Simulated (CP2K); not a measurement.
**C3H4O (cyclopropanone) at r2SCAN/TZV2P-MOLOPT-SCAN-GTH (core potential)**

Aim: the energy change on altering one bond length of C3H4O (cyclopropanone) at r2SCAN/TZV2P-MOLOPT-SCAN-GTH (core potential), from 2 runs. 

The results are computed with CP2K 2026.2.

**The experiment to reproduce.**

From NIST CCCBDB, for the gas: dipole moment 2.67 D.

How close the calculation comes is told below.

## Step 1: The structure to begin with

C3H4O: 8 atoms, total charge 0, spin state singlet. SMILES: `O=C1CC1`. Geometry: relaxed at PBE0-D4/def2-TZVP.

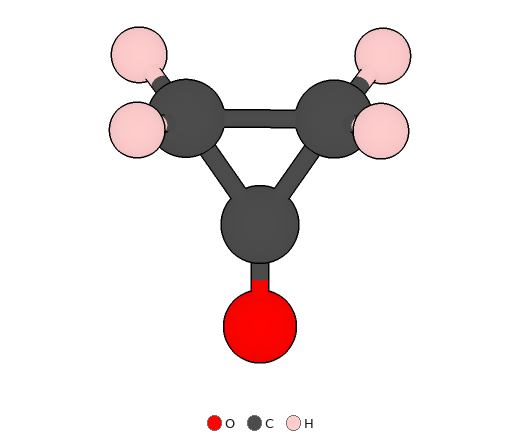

Viewed from a chosen angle; oxygen red, carbon dark grey, hydrogen pink.

## Step 2: A single-point energy at r2SCAN/TZV2P-MOLOPT-SCAN-GTH (core potential)

File qs.inp:

```
&GLOBAL
  PROJECT_NAME qs
  RUN_TYPE ENERGY
  PRINT_LEVEL MEDIUM
&END GLOBAL

&FORCE_EVAL
  METHOD QUICKSTEP
  &DFT
    BASIS_SET_FILE_NAME BASIS_MOLOPT_UZH
    POTENTIAL_FILE_NAME POTENTIAL_UZH
    &QS
      METHOD GPW
      EPS_DEFAULT 1.0E-10
    &END QS
    &MGRID
      CUTOFF 550
      REL_CUTOFF 50
      NGRIDS 4
    &END MGRID
    &POISSON
      PERIODIC NONE
      POISSON_SOLVER MULTIPOLE
    &END POISSON
    &SCF
      SCF_GUESS ATOMIC
      EPS_SCF 1.0E-06
      MAX_SCF 30
      &OT
        MINIMIZER DIIS
        PRECONDITIONER FULL_SINGLE_INVERSE
      &END OT
      &OUTER_SCF
        EPS_SCF 1.0E-06
        MAX_SCF 8
      &END OUTER_SCF
    &END SCF
    &XC
      &XC_FUNCTIONAL
        &MGGA_X_R2SCAN
        &END MGGA_X_R2SCAN
        &MGGA_C_R2SCAN
        &END MGGA_C_R2SCAN
      &END XC_FUNCTIONAL
    &END XC
    &PRINT
      &MOMENTS
        PERIODIC F
        REFERENCE COM
        MAX_MOMENT 1
      &END MOMENTS
      &MO_CUBES
        NLUMO 1
        NHOMO -1
        WRITE_CUBE F
      &END MO_CUBES
      &HIRSHFELD OFF
      &END HIRSHFELD
    &END PRINT
  &END DFT
  &SUBSYS
    &CELL
      ABC 10.1 9.9 9.2
      PERIODIC NONE
    &END CELL
    &COORD
      O     -1.866360     0.508710     0.864370
      C     -0.817550     0.222830     0.378650
      C      0.531030     0.648400     0.010540
      C      0.011210    -0.796200    -0.261680
      H      0.656030     1.307070    -0.842670
      H      1.269970     0.777560     0.794590
      H     -0.199200    -1.069440    -1.290510
      H      0.414850    -1.598930     0.346710
    &END COORD
    &TOPOLOGY
      &CENTER_COORDINATES
      &END CENTER_COORDINATES
    &END TOPOLOGY
    &KIND O
      BASIS_SET TZV2P-MOLOPT-SCAN-GTH-q6
      POTENTIAL GTH-SCAN-q6
    &END KIND
    &KIND C
      BASIS_SET TZV2P-MOLOPT-SCAN-GTH-q4
      POTENTIAL GTH-SCAN-q4
    &END KIND
    &KIND H
      BASIS_SET TZV2P-MOLOPT-SCAN-GTH-q1
      POTENTIAL GTH-SCAN-q1
    &END KIND
  &END SUBSYS
&END FORCE_EVAL
```

Launch:

```bash
$ OMP_NUM_THREADS=1 cp2k.psmp -i qs.inp -o qs.out
```

Output:

```text
CP2K| version string:                                       CP2K version 2026.2
[...]
 GLOBAL| Method name                                                        CP2K
[...]
 GLOBAL| Run type                                                         ENERGY
[...]
 DFT| Spin restricted Kohn-Sham (RKS) calculation                            RKS
 DFT| Multiplicity                                                             1
[...]
 DFT| Charge                                                                   0
[...]
 FUNCTIONAL| MGGA_X_R2SCAN:
[...]
 FUNCTIONAL| MGGA_C_R2SCAN:
[...]
 QS| Method:                                                                 GPW
[...]
 QS| Density cutoff [a.u.]:                                                275.0
[...]
 QS| Relative density cutoff [a.u.]:                                        25.0
[...]
                             - Atoms:                                          8
[...]
                             - Spherical basis functions:                    172
[...]
 Number of electrons:                                                         22
[...]
     1 OT DIIS     0.80E-01    2.9     0.11925740       -32.8303529128 -3.28E+01
[...]
    30 OT DIIS     0.80E-01    3.5     0.00000087       -35.3474689119 -2.67E-10
  *** SCF run converged in    30 steps ***
[...]
  Overlap energy of the core charge distribution:               0.00000176198865
  Self energy of the core charge distribution:                -88.29788550545987
  Core Hamiltonian energy:                                     26.37019618240292
  Hartree energy:                                              36.69052161819252
  Exchange-correlation energy:                                -10.11030296897606
  Total energy:                                               -35.34746891185184
[...]
                     Mulliken Population Analysis
 #  Atom  Element  Kind  Atomic population                           Net charge
       1     O        1          6.312814                             -0.312814
       2     C        2          3.782251                              0.217749
       3     C        2          4.019118                             -0.019118
       4     C        2          4.018228                             -0.018228
       5     H        3          0.966827                              0.033173
       6     H        3          0.967023                              0.032977
       7     H        3          0.967117                              0.032883
       8     H        3          0.966623                              0.033377
 # Total charge                             22.000000                  0.000000
[...]
  Dipole moment [Debye]
    X=  0.2597035E+01 Y= -0.7109641E+00 Z= -0.1208738E+01  Total=      2.9514584
[...]
 HOMO - LUMO gap [eV] :    3.965470
 ENERGY| Total FORCE_EVAL ( QS ) energy [hartree]            -35.347468911851841
[...]
```

It took 1.8 min on 1 thread of Arm Neoverse V1, shared host; peak memory 1.2 GiB.

## Step 3: The distorted shape, same level

File mol.inp:

```
&GLOBAL
    PROJECT mol
    RUN_TYPE ENERGY
    PRINT_LEVEL MEDIUM
&END

&FORCE_EVAL
    METHOD QS
    &DFT
        BASIS_SET_FILE_NAME BASIS_MOLOPT_UZH
        POTENTIAL_FILE_NAME POTENTIAL_UZH
        &QS
            METHOD GPW
            EPS_DEFAULT 1.0E-10
        &END
        &MGRID
            CUTOFF 550
            REL_CUTOFF 50
            NGRIDS 4
        &END
        &POISSON
            PERIODIC NONE
            POISSON_SOLVER MULTIPOLE
        &END
        &SCF
            SCF_GUESS ATOMIC
            EPS_SCF 1.0E-06
            MAX_SCF 150
            ADDED_MOS 10
            &DIAGONALIZATION
                ALGORITHM STANDARD
            &END
            &MIXING
                METHOD BROYDEN_MIXING
                ALPHA 0.2
                NBUFFER 8
            &END
        &END
        &XC
            &XC_FUNCTIONAL
                &MGGA_X_R2SCAN
                &END
                &MGGA_C_R2SCAN
                &END
            &END
        &END
        # extra output
        &PRINT
            &MOMENTS
                PERIODIC F
                REFERENCE COM
                MAX_MOMENT 1
            &END
            &MO ON
                ENERGIES T
                OCCUPATION_NUMBERS T
                NDIGITS 6
                &EACH
                    QS_SCF 0
                &END
                ADD_LAST NUMERIC
            &END
            &HIRSHFELD OFF
            &END
        &END
    &END
    &SUBSYS
        # box in angstrom
        &CELL
            ABC 11.4 9.9 9.7
            PERIODIC NONE
        &END
        &COORD
            O      3.502565     5.947687     6.218864
            C      5.809915     5.318760     5.150295
            C      7.158495     5.744330     4.782186
            C      6.638675     4.299730     4.509966
            H      7.283495     6.403000     3.928975
            H      7.897435     5.873490     5.566235
            H      6.428265     4.026490     3.481135
            H      7.042315     3.497000     5.118356
        &END
        &KIND O
            BASIS_SET TZV2P-MOLOPT-SCAN-GTH-q6
            POTENTIAL GTH-SCAN-q6
        &END
        &KIND C
            BASIS_SET TZV2P-MOLOPT-SCAN-GTH-q4
            POTENTIAL GTH-SCAN-q4
        &END
        &KIND H
            BASIS_SET TZV2P-MOLOPT-SCAN-GTH-q1
            POTENTIAL GTH-SCAN-q1
        &END
    &END
&END
```

Launch:

```bash
$ OMP_NUM_THREADS=1 cp2k.psmp mol.inp > mol.out
```

Output, shortened:

```text
CP2K| version string:                                       CP2K version 2026.2
[...]
 GLOBAL| Method name                                                        CP2K
[...]
 GLOBAL| Run type                                                         ENERGY
[...]
 DFT| Spin restricted Kohn-Sham (RKS) calculation                            RKS
 DFT| Multiplicity                                                             1
[...]
 DFT| Charge                                                                   0
[...]
 FUNCTIONAL| MGGA_X_R2SCAN:
[...]
 FUNCTIONAL| MGGA_C_R2SCAN:
[...]
 QS| Method:                                                                 GPW
[...]
 QS| Density cutoff [a.u.]:                                                275.0
[...]
 QS| Relative density cutoff [a.u.]:                                        25.0
[...]
                             - Atoms:                                          8
[...]
                             - Spherical basis functions:                    172
[...]
 Number of electrons:                                                         22
[...]
     1 NoMix/Diag. 0.20E+00    3.2     0.95581304       -34.7212133092 -3.47E+01
[...]
    37 Broy./Diag. 0.20E+00    4.3     0.00000071       -35.0201921390  2.02E-07
  *** SCF run converged in    37 steps ***
[...]
  Overlap energy of the core charge distribution:               0.00000124553295
  Self energy of the core charge distribution:                -88.29788550545987
  Core Hamiltonian energy:                                     25.53526376874456
  Hartree energy:                                              37.51975403088306
  Exchange-correlation energy:                                 -9.77732567872024
  Total energy:                                               -35.02019213901956
[...]
                     Mulliken Population Analysis
 #  Atom  Element  Kind  Atomic population                           Net charge
       1     O        1          6.340887                             -0.340887
       2     C        2          4.146457                             -0.146457
       3     C        2          3.838964                              0.161036
       4     C        2          3.835723                              0.164277
[...]
  Dipole moment [Debye]
    X=  0.6253093E+01 Y= -0.1714794E+01 Z= -0.2916057E+01  Total=      7.1095062
 ENERGY| Total FORCE_EVAL ( QS ) energy [hartree]            -35.020192139019557
[...]
```

Run time: 2.6 min. Hardware: 1 thread of Arm Neoverse V1, shared host; peak memory 2.4 GiB.

## Step 4: Outcome

At r2SCAN/TZV2P-MOLOPT-SCAN-GTH (core potential):

| quantity | value |
| --- | --- |
| first shape: total energy | -35.34747 Eh |
| first shape: dipole moment | 2.95 D |
| first shape: HOMO energy | -5.75 eV |
| first shape: LUMO energy | -1.79 eV |
| first shape: HOMO–LUMO gap | 3.97 eV |
| distorted shape: total energy | -35.02019 Eh |
| distorted shape: dipole moment | 7.11 D |
| distorted shape: HOMO energy | -5.55 eV |
| distorted shape: LUMO energy | -5.05 eV |
| distorted shape: HOMO–LUMO gap | 0.51 eV |
| energy change with the O1–C2 bond stretched from 1.191 to 2.619 Å | 8.906 eV |

One bond (distorted shape) is far stretched, which a spin-restricted single reference describes badly; a broken-symmetry solution may lie lower. With the O1–C2 bond stretched from 1.191 to 2.619 Å the energy rises by 8.91 eV (205 kcal/mol). The first shape isn't relaxed at this level, so the change isn't measured from a minimum. A restricted reference can't describe the breaking bond well at this length. Experiment gives 2.67 D for the dipole moment (NIST CCCBDB), so the computed value is 0.28 D (11 %) too high.
